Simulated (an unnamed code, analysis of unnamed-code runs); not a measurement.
**V_N-V_Al (−2) in a 54-atom cell of AlN (F-43m)**

How does the lattice of AlN (F-43m) respond to V_N-V_Al at charge −2, and which states lie at the filling edge? The model is a cell of 54 host atoms with 1 N and 1 Al taken out.

Method: plane-wave PAW DFT, PBE; relaxation and single points of a defect supercell at fixed charge in a uniform background, in the unnamed code.

## (1) Set-up

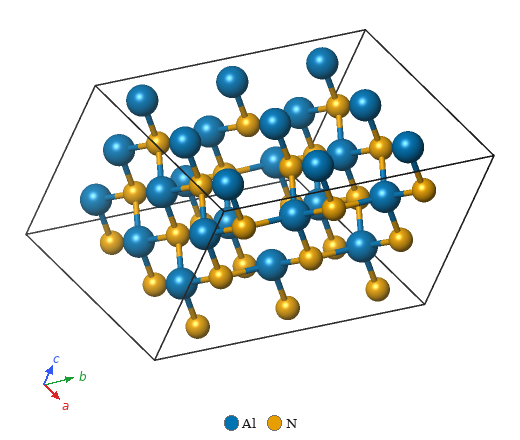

The cell as given, slightly off an axis (aluminium blue, nitrogen orange).

The cell holds 52 atoms: 26 Al and 26 N. Its edges and angles: a = 9.339 Å, b = 9.339 Å, c = 9.339 Å, α = 60.0°, β = 60.0°, γ = 60.0°. It derives from AlN (space group F-43m). Nearest the centre at fractional (0.375, 0.375, 0.542): Al27 at 2.40 Å, Al31 at 2.40 Å, Al43 at 2.40 Å, N24 at 2.40 Å, N12 at 2.40 Å, N28 at 2.40 Å, N22 at 3.26 Å, N10 at 3.26 Å. The cell carries charge −2.

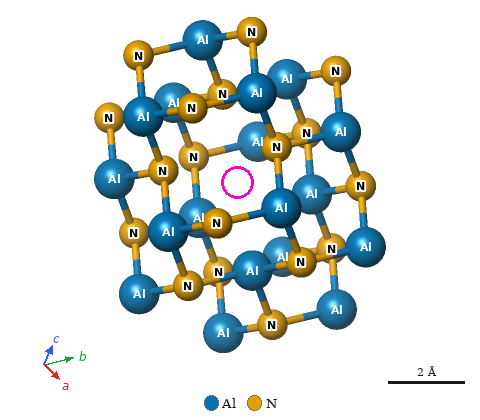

The atoms within 5 Å of the centre. A ring marks the centre wherever it is empty.

As a file:

```xyz
52
Lattice="0.0000 6.6037 6.6037 6.6037 0.0000 6.6037 6.6037 6.6037 0.0000" Properties=species:S:1:pos:R:3 pbc="T T T"
Al    0.0000    0.0000    0.0000
N     1.1006    1.1006    1.1006
Al    2.2012    2.2012    0.0000
N     3.3019    3.3019    1.1006
Al    4.4025    4.4025    0.0000
N     5.5031    5.5031    1.1006
Al    2.2012    0.0000    2.2012
N     3.3019    1.1006    3.3019
Al    4.4025    2.2012    2.2012
N     5.5031    3.3019    3.3019
Al    6.6037    4.4025    2.2012
N     7.7044    5.5031    3.3019
Al    4.4025    0.0000    4.4025
N     5.5031    1.1006    5.5031
Al    6.6037    2.2012    4.4025
N     7.7044    3.3019    5.5031
Al    8.8050    4.4025    4.4025
N     9.9056    5.5031    5.5031
Al    0.0000    2.2012    2.2012
N     1.1006    3.3019    3.3019
Al    2.2012    4.4025    2.2012
N     3.3019    5.5031    3.3019
Al    4.4025    6.6037    2.2012
N     5.5031    7.7044    3.3019
Al    2.2012    2.2012    4.4025
N     3.3019    3.3019    5.5031
Al    4.4025    4.4025    4.4025
N     7.7044    7.7044    5.5031
Al    4.4025    2.2012    6.6037
N     5.5031    3.3019    7.7044
Al    6.6037    4.4025    6.6037
N     7.7044    5.5031    7.7044
Al    8.8050    6.6037    6.6037
N     9.9056    7.7044    7.7044
Al    0.0000    4.4025    4.4025
N     1.1006    5.5031    5.5031
Al    2.2012    6.6037    4.4025
N     3.3019    7.7044    5.5031
Al    4.4025    8.8050    4.4025
N     5.5031    9.9056    5.5031
Al    2.2012    4.4025    6.6037
N     3.3019    5.5031    7.7044
Al    4.4025    6.6037    6.6037
N     5.5031    7.7044    7.7044
Al    6.6037    8.8050    6.6037
N     7.7044    9.9056    7.7044
Al    4.4025    4.4025    8.8050
N     5.5031    5.5031    9.9056
Al    6.6037    6.6037    8.8050
N     7.7044    7.7044    9.9056
Al    8.8050    8.8050    8.8050
N     9.9056    9.9056    9.9056
```

Known beforehand: the electronic dielectric constant, 4.64, and the static one, 8.51, computed on the host (DFPT, PBEsol, on the r2SCAN cell), and a cell off the functional's own equilibrium shifts the ionic part.

The cell's shortest repeat is 9.3 Å.

## (2) Relaxation, PBE

Random displacements of about 0.05 Å break the site symmetry at the start, so that the relaxation can reach a distorted minimum if there is one. Forces are taken at the zone centre alone. The cell holds 2 electrons more than the neutral one, with a uniform background that keeps it neutral on the whole.

File qm2.relax_smeared/input.yaml:

```yaml
crystal:
  lattice:
    - [0.0, 6.60374937, 6.60374937]
    - [6.60374937, 0.0, 6.60374937]
    - [6.60374937, 6.60374937, 0.0]
  atoms:
    - { symbol: Al, position: [0.0, 0.0, 0.0] }
    - { symbol: "N", position: [0.08333333, 0.08333333, 0.08333333] }
    - { symbol: Al, position: [0.0, 0.0, 0.33333333] }
    - { symbol: "N", position: [0.08333333, 0.08333333, 0.41666667] }
    - { symbol: Al, position: [0.0, 0.0, 0.66666667] }
    - { symbol: "N", position: [0.08333333, 0.08333333, 0.75] }
    - { symbol: Al, position: [0.0, 0.33333333, 0.0] }
    - { symbol: "N", position: [0.08333333, 0.41666667, 0.08333333] }
    - { symbol: Al, position: [0.0, 0.33333333, 0.33333333] }
    - { symbol: "N", position: [0.08333333, 0.41666667, 0.41666667] }
    - { symbol: Al, position: [0.0, 0.33333333, 0.66666667] }
    - { symbol: "N", position: [0.08333333, 0.41666667, 0.75] }
    - { symbol: Al, position: [0.0, 0.66666667, 0.0] }
    - { symbol: "N", position: [0.08333333, 0.75, 0.08333333] }
    - { symbol: Al, position: [0.0, 0.66666667, 0.33333333] }
    - { symbol: "N", position: [0.08333333, 0.75, 0.41666667] }
    - { symbol: Al, position: [0.0, 0.66666667, 0.66666667] }
    - { symbol: "N", position: [0.08333333, 0.75, 0.75] }
    - { symbol: Al, position: [0.33333333, 0.0, 0.0] }
    - { symbol: "N", position: [0.41666667, 0.08333333, 0.08333333] }
    - { symbol: Al, position: [0.33333333, 0.0, 0.33333333] }
    - { symbol: "N", position: [0.41666667, 0.08333333, 0.41666667] }
    - { symbol: Al, position: [0.33333333, 0.0, 0.66666667] }
    - { symbol: "N", position: [0.41666667, 0.08333333, 0.75] }
    - { symbol: Al, position: [0.33333333, 0.33333333, 0.0] }
    - { symbol: "N", position: [0.41666667, 0.41666667, 0.08333333] }
    - { symbol: Al, position: [0.33333333, 0.33333333, 0.33333333] }
    - { symbol: "N", position: [0.41666667, 0.41666667, 0.75] }
    - { symbol: Al, position: [0.33333333, 0.66666667, 0.0] }
    - { symbol: "N", position: [0.41666667, 0.75, 0.08333333] }
    - { symbol: Al, position: [0.33333333, 0.66666667, 0.33333333] }
    - { symbol: "N", position: [0.41666667, 0.75, 0.41666667] }
    - { symbol: Al, position: [0.33333333, 0.66666667, 0.66666667] }
    - { symbol: "N", position: [0.41666667, 0.75, 0.75] }
    - { symbol: Al, position: [0.66666667, 0.0, 0.0] }
    - { symbol: "N", position: [0.75, 0.08333333, 0.08333333] }
    - { symbol: Al, position: [0.66666667, 0.0, 0.33333333] }
    - { symbol: "N", position: [0.75, 0.08333333, 0.41666667] }
    - { symbol: Al, position: [0.66666667, 0.0, 0.66666667] }
    - { symbol: "N", position: [0.75, 0.08333333, 0.75] }
    - { symbol: Al, position: [0.66666667, 0.33333333, 0.0] }
    - { symbol: "N", position: [0.75, 0.41666667, 0.08333333] }
    - { symbol: Al, position: [0.66666667, 0.33333333, 0.33333333] }
    - { symbol: "N", position: [0.75, 0.41666667, 0.41666667] }
    - { symbol: Al, position: [0.66666667, 0.33333333, 0.66666667] }
    - { symbol: "N", position: [0.75, 0.41666667, 0.75] }
    - { symbol: Al, position: [0.66666667, 0.66666667, 0.0] }
    - { symbol: "N", position: [0.75, 0.75, 0.08333333] }
    - { symbol: Al, position: [0.66666667, 0.66666667, 0.33333333] }
    - { symbol: "N", position: [0.75, 0.75, 0.41666667] }
    - { symbol: Al, position: [0.66666667, 0.66666667, 0.66666667] }
    - { symbol: "N", position: [0.75, 0.75, 0.75] }
  host:
    repeats: [3, 3, 3]
    atoms:
      - { symbol: Al, position: [0.0, 0.0, 0.0] }
      - { symbol: "N", position: [0.25, 0.25, 0.25] }
total_charge: -2
basis:
  ecutwfc: 420
  xc_grid: 2
hamiltonian:
  xc: pbe
  pseudopotentials: { kind: paw, paw: { folder: soft_1 } }
kpoints:
  mp_grid: { grid: [1, 1, 1] }
scf:
  occupations: { method: fermi_dirac, width: 0.01 }
  max_iter: 60
output:
  forces: true
  charged_corrections:
    epsilon: 4.64
    static_epsilon: 8.51
    defect_position: [0.375, 0.375, 0.541667]
relax:
  f_tol: 0.01
  max_steps: 80
  random_displacement: { amplitude: 0.05, seed: 3561 }
checkpoint:
  write: "../qm2.relax_smeared.run"
  compress: false
  write_wavefunctions: true
  write_every: 100000
```

Command:

```bash
$ dft run input.yaml --threads 4 --pin off --max-ram 7536MiB --backend cpu --events-out ev --progress --plain --runs-dir out
```

Numbers of over 12 decimals in the logs are rounded to 6 here.

What it wrote:

```text
[... repeated set-up lines and file paths are left out, and long positions are rounded to six places ...]
Engine: dft, aarch64-unknown-linux-gnu
Pseudopotentials: kind: paw
Pseudopotential: Al, paw, valence charge 3, recommended cutoff 420 eV (normal), soft_1/Al.paw
Pseudopotential: N, paw, valence charge 5, recommended cutoff 420 eV (normal), soft_1/N.paw
Functional definition: PBE
  parameter kappa = 0.804
  parameter beta = 0.066725
  exchange = pbe_x(kappa = kappa, mu = beta*pi^2/3)
  correlation = pbe_c(beta = beta)
Crystal: 52 atoms, lattice volume = 575.972 Å³
Basis set: ecut = 420 eV, 11191 PW (Γ), exchange–correlation on 128×128×128 points (8 copies of the dense FFT grid, shifted against one another)
Bands: 157, of which v1, the nominal top of the filled ones, is band 105 counted from 1 (104 counted from 0)
Symmetry: 1 space group operations
k-points: 1
Non-local potential: Al, projectors of the file, l = 0: 2, l = 1: 2, l = 2: 1
Non-local potential: N, projectors of the file, l = 0: 2, l = 1: 2, l = 2: 1
PAW form: soft (Blöchl's): semilocal exchange-correlation on the pseudo side does not see the compensation charge
PAW one-centre angular grid: Al, 110 points (default); XC on 64 Gauss nodes
PAW one-centre angular grid: N, 110 points (default); XC on 64 Gauss nodes
Initial density: superposition of atomic densities (chi_scale 0.1, normalization cell, long waves kept (reshape's long-wave potential 0.13 eV rms))
Initial wavefunctions: pseudopotential atomic-orbital guess
Functional: x = pbe(κ = 0.804, μ = 0.219515), c = pbe(β = 0.066725)
SCF iter   1: F=—  HF=-24032.928902 eV  |F-HF|=—  |Δ(HF+E_count)|=         —  Δρ=1.24e-1  dr2=1.13e2  ethr=3.10e-3  ⟨swp⟩=6.0  Hψ=695  notcnv=0  defer=24
preconditioner: auto → Resta (q_TF=auto, 2.306 Å⁻¹)  ε∞=3.7  [insulator: Δε(μ)=2.945 eV  Ē_g=13.612 eV  σ=0.010 eV  W_gap=1.00  n_scr=112 (ndim 8)  ℏωp=22.4 eV  f_vac=0.000  D(μ)=0.00/eV (n_scr^D=0)  ε∞_Penn≈3.7]
SCF iter   2: F=—  HF=-24001.725109 eV  |F-HF|=—  |Δ(HF+E_count)|=    3.12e1  Δρ=4.51e-2  dr2=6.89e0  ethr=3.10e-3  ⟨swp⟩=3.0  Hψ=314  notcnv=0  defer=43
SCF iter   3: F=—  HF=-24000.603374 eV  |F-HF|=—  |Δ(HF+E_count)|=    1.12e0  Δρ=2.35e-2  dr2=1.91e0  ethr=3.10e-3  ⟨swp⟩=1.0  Hψ=181  notcnv=0  defer=43
SCF iter   4: F=—  HF=-24000.447659 eV  |F-HF|=—  |Δ(HF+E_count)|=   1.56e-1  Δρ=1.86e-3  dr2=1.88e-2  ethr=9.07e-4  ⟨swp⟩=2.0  Hψ=123  notcnv=0  defer=43
SCF iter   5: F=—  HF=-24000.457014 eV  |F-HF|=—  |Δ(HF+E_count)|=   9.36e-3  Δρ=6.21e-4  dr2=1.77e-3  ethr=8.96e-6  ⟨swp⟩=2.0  Hψ=227  notcnv=0  defer=43
SCF iter   6: F=—  HF=-24000.458557 eV  |F-HF|=—  |Δ(HF+E_count)|=   1.54e-3  Δρ=9.84e-5  dr2=6.08e-5  ethr=8.44e-7  ⟨swp⟩=2.0  Hψ=246  notcnv=0  defer=43
SCF iter   7: F=—  HF=-24000.458565 eV  |F-HF|=—  |Δ(HF+E_count)|=   8.25e-6  Δρ=2.82e-5  dr2=4.69e-6  ethr=2.90e-8  ⟨swp⟩=2.0  Hψ=198  notcnv=0  defer=43
SCF iter   8: F=-24000.458565 eV  HF=-24000.458565 eV  |F-HF|=1.36e-7  |Δ(HF+E_count)|=   1.15e-7  Δρ=7.70e-6  dr2=3.42e-7  ethr=1.19e-9  ⟨swp⟩=4.0  Hψ=451  notcnv=0
SCF 1 converged in 8 iterations: F = -24000.458565 eV  dr2 = 3.42e-7
  greatest PAW one-centre occupation: 0.793 electrons in one spin orbital (limit 2), on the N atom at site 27 (counted from 0), in its partial waves of l = 0
relax step   1: F+E_penalty+E_count = -24000.45856495 eV  Δ(F+E_penalty+E_count) = +0.000e0 eV  max|allowed force component| = 2.506e0 eV/Å  Δτ_max = 0.0000 Å  (8 SCF iters, dr2 threshold 2.50e-6 eV, accepted)
[... the SCF cycles and remarks between the steps are left out from here to the last step ...]
relax step   2: F+E_penalty+E_count = -24002.25601072 eV  Δ(F+E_penalty+E_count) = -1.797e0 eV  max|allowed force component| = 1.202e0 eV/Å  Δτ_max = 0.1500 Å  (6 SCF iters, dr2 threshold 1.00e-4 eV, accepted)
relax step   3: F+E_penalty+E_count = -24002.87875435 eV  Δ(F+E_penalty+E_count) = -6.227e-1 eV  max|allowed force component| = 2.560e-1 eV/Å  Δτ_max = 0.1288 Å  (6 SCF iters, dr2 threshold 9.03e-5 eV, accepted)
relax step   4: F+E_penalty+E_count = -24002.89313538 eV  Δ(F+E_penalty+E_count) = -1.438e-2 eV  max|allowed force component| = 5.157e-2 eV/Å  Δτ_max = 0.0328 Å  (5 SCF iters, dr2 threshold 4.10e-6 eV, accepted)
relax step   5: F+E_penalty+E_count = -24002.89383614 eV  Δ(F+E_penalty+E_count) = -7.008e-4 eV  max|allowed force component| = 4.205e-3 eV/Å  Δτ_max = 0.0062 Å  (5 SCF iters, dr2 threshold 1.66e-7 eV, accepted)
iter 1 solved again at ethr=8.15e-11 eV; its pass at ethr=3.10e-3 eV (dr2=1.71e-7 eV) is discarded
SCF iter   1: F=—  HF=-24002.893478 eV  |F-HF|=—  |Δ(HF+E_count)|=         —  Δρ=6.09e-6  dr2=1.84e-7  ethr=8.15e-11  ⟨swp⟩=2.0  Hψ=513  notcnv=0  defer=43
SCF iter   2: F=—  HF=-24002.893836 eV  |F-HF|=—  |Δ(HF+E_count)|=   3.58e-4  Δρ=2.52e-6  dr2=4.05e-8  ethr=4.76e-11  ⟨swp⟩=2.0  Hψ=485  notcnv=0
SCF iter   3: F=-24002.893836 eV  HF=-24002.893836 eV  |F-HF|=2.00e-9  |Δ(HF+E_count)|=   1.06e-9  Δρ=1.53e-6  dr2=1.54e-8  ethr=1.93e-11  ⟨swp⟩=2.0  Hψ=351  notcnv=0
SCF 6 converged in 3 iterations: F = -24002.893836 eV  dr2 = 1.54e-8
relax step   6: F+E_penalty+E_count = -24002.89383620 eV  Δ(F+E_penalty+E_count) = -5.303e-8 eV  max|allowed force component| = 4.192e-3 eV/Å  Δτ_max = 0.0000 Å  (3 SCF iters, accepted)
NSCF: frozen V_eff on 1 k-points
the band table was solved once a step of the walk had ended and its energy, with any forces and stress, was formed, with the checks that follow a solve (859 applications of the Hamiltonian). They found nothing against the state; [...]
SCF converged after 3 iterations
Free energy (F): -24002.893836 eV
Harris-Foulkes:  -24002.893836 eV  (|F-HF|=2.00e-9)
Internal energy: -24002.893836 eV  (E = F + TS)
E sigma→0 (E₀):  -24002.893836 eV
Fermi energy:    9.222659 eV
--- Per-component energies (eV) ---
  E_band       = 305.418762
  E_kinetic    = 4086.362086
  E_local      = -5976.643802  (includes V_loc(G=0)·N_el)
  E_nonlocal   = 1157.023000
  E_hartree    = 2228.746026
  E_xc         = -2583.513956
  E_vxc        = -2791.998610  (∫ρ·V_xc dr)
  E_paw        = -15544.990782  (= ΣΔE_a)
  E_vpaw       = -626.839252  (= ΣTr[D̂ρ^β])
  E_aug_tail   = 0.022500  (compensation charges beyond the density's cutoff)
  E_ewald      = -7369.898908
  E_smearing   = -0.000000  (= −TS)
  E_closure    = 0.000000  (closes the sum)
  E_deformation_potential = -32.381818  (in the stress; not in F)
  Σ components = -24002.893836   (vs F -24002.893836, Δ=0.00e0)
--- Forces (eV/Å), atoms counted from 1 ---
  atom   1  Al    -0.00118430    -0.00096213     0.00310994
  atom   2  N      0.00158851     0.00170517     0.00116161
  [... 7 atoms left out ...]
  atom  10  N     -0.00147044     0.00047615     0.00050680
  atom  11  Al     0.00073324     0.00134788     0.00207883
  atom  12  N      0.00032834     0.00383851    -0.00069751
  [... 4 atoms left out ...]
  atom  17  Al    -0.00186495     0.00114933    -0.00085044
  [... 4 atoms left out ...]
  atom  22  N      0.00027612    -0.00155985     0.00062984
  [... 1 atom left out ...]
  atom  24  N      0.00419176     0.00080361    -0.00083190
  [... 2 atoms left out ...]
  atom  27  Al     0.00114340     0.00134070    -0.00068375
  atom  28  N      0.00045712     0.00048451    -0.00344022
  [... 2 atoms left out ...]
  atom  31  Al     0.00185121     0.00052810    -0.00042598
  [... 11 atoms left out ...]
  atom  43  Al     0.00063184     0.00147139    -0.00087281
  [... 9 atoms left out ...]
  max |Σ_I F_I| component: 5.76e-5 eV/Å
--- Charged-cell corrections in eV (Makov–Payne, q = -2.000 e, ε = 8.510) ---
  F (periodic)     = -24002.893836  (uncorrected; the corrections below are reported, never added to it)
  E_corr1          = +1.174784  (monopole, q²α_M/2εL)
  F Makov-Payne    = -24001.719052  (F + E_corr1; no measured alignment; for a localised charge, not one spread in a band: unchecked)
  no potential alignment in this run, which stands beside a crystal: run the host's input off dft write-host-input, and read the two finished runs by dft place-levels (neither reads a slab, a wire or a sheet, whose cell leaves a vacuum)
--- Band table (eV) ---
  k-point 0: bands = ["-8.5187", "-7.3307", "-7.2844", "-7.2844", [... 149 left out ...] "16.6531", "16.6569", "16.6569", "17.1486"]
--- Relaxed structure (6 steps of the walk, 6 accepted, 0 SCFs on fresh bases) ---
  F+E_penalty+E_count = -24002.89383620 eV   max|allowed force component| = 4.192e-3 eV/Å
  atoms:
    - { symbol: Al, position: [0.002140, 0.002005, -0.002900] }
    - { symbol: N, position: [0.083637, 0.083501, 0.083707] }
    [... 7 atoms left out ...]
    - { symbol: N, position: [0.085436, 0.417568, 0.415302] }
    - { symbol: Al, position: [0.002430, 0.335665, 0.668928] }
    - { symbol: N, position: [0.059370, 0.425391, 0.757609] }
    [... 4 atoms left out ...]
    - { symbol: Al, position: [0.002433, 0.660737, 0.668921] }
    [... 4 atoms left out ...]
    - { symbol: N, position: [0.417700, 0.085303, 0.415302] }
    [... 1 atom left out ...]
    - { symbol: N, position: [0.425524, 0.059238, 0.757604] }
    [... 2 atoms left out ...]
    - { symbol: Al, position: [0.336504, 0.336372, 0.334043] }
    - { symbol: N, position: [0.425522, 0.425389, 0.757609] }
    [... 2 atoms left out ...]
    - { symbol: Al, position: [0.336521, 0.660811, 0.334041] }
    [... 11 atoms left out ...]
    - { symbol: Al, position: [0.660956, 0.336383, 0.334042] }
    [... 9 atoms left out ...]
```

The job ended after 15 s (4 threads of Arm Neoverse V1, shared host; peak memory 0.63 GiB; 49 s of CPU time).

The steps of the relaxation:

| step | energy less that of the first step (eV) | largest force component (eV/Å) |
| --- | --- | --- |
| 1 | 0.0000 | 2.5056 |
| 2 | -1.7974 | 1.2018 |
| 3 | -2.4202 | 0.2560 |
| 4 | -2.4346 | 0.0516 |
| 5 | -2.4353 | 0.0042 |
| 6 | -2.4353 | 0.0042 |

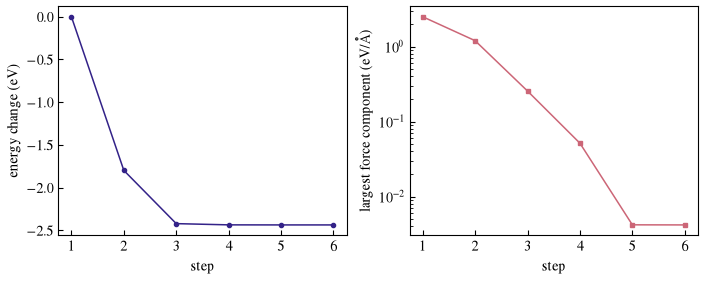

Energy and largest force along the relaxation.

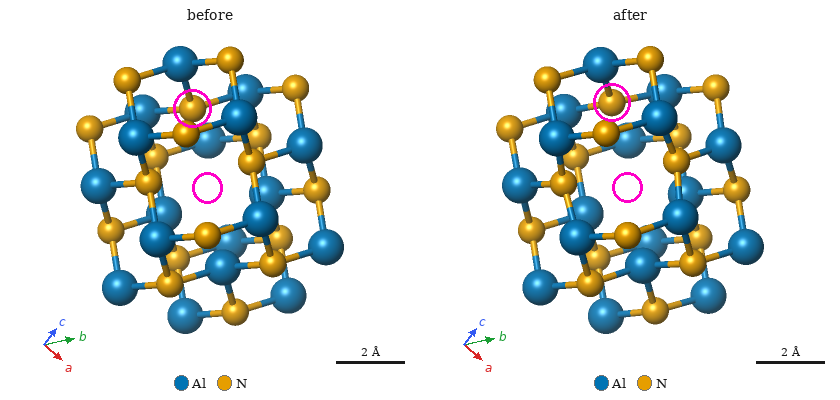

Before and after: the atoms that start within 5 Å of the centre. N12, which moves most, is ringed if it is among them. A ring with no atom in it marks the empty centre.

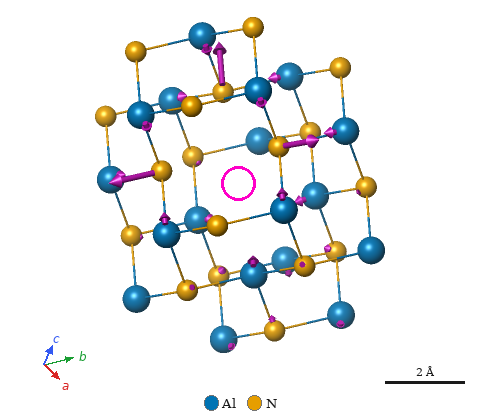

Displacements in the relaxation from the typed sites near the centre, exaggerated, the mean shift taken out; the longest in the cell stands for 0.19 Å. A ring marks the centre wherever it is empty.

The atoms that moved most (Å, from the sites as typed, ahead of the random displacement, the mean shift of all atoms taken out):

```
atom      dx      dy      dz  length
 N12   0.109  -0.108  -0.109   0.188
 N28   0.109   0.109   0.108   0.188
 N24  -0.108   0.109  -0.109   0.188
Al11   0.031   0.031   0.023   0.050
Al39   0.031  -0.023  -0.031   0.050
Al45   0.031  -0.023  -0.031   0.050
Al23   0.031   0.031   0.023   0.050
Al17  -0.023   0.031  -0.031   0.050
```

The largest force component ends at 0.0042 eV/Å, within the tolerance of 0.01 eV/Å. The energy fell by 2.44 eV, counted from the randomly displaced start.

The atoms nearest to the centre after the run:

```
atom  distance (Å)
Al27         2.355
Al31         2.361
Al43         2.362
 N12         2.568
 N24         2.569
 N28         2.576
Al11         3.219
Al23         3.219
Al17         3.224
Al39         3.225
Al33         3.229
Al45         3.230
 N10         3.242
 N22         3.243
 N16         3.247
 N38         3.248
```

(Part 1 of 2 ends here.)

[Logs are printed without paths, hosts, clocks, repeated set-up lines and the standing remarks that a program may print on its own settings, such as how far it seeks lower states.]

[Hosts, paths, dates, database ids (printed as entryN), source tags and the programs' standing remarks are cut or masked in the printed files.]

[A defect's name tells the site on which it was built; relaxed atoms can leave that site.]

[For some hosts the program warned that the k-mesh of the response run may be too coarse for force constants and the static dielectric constant; such warnings are not shown here.]
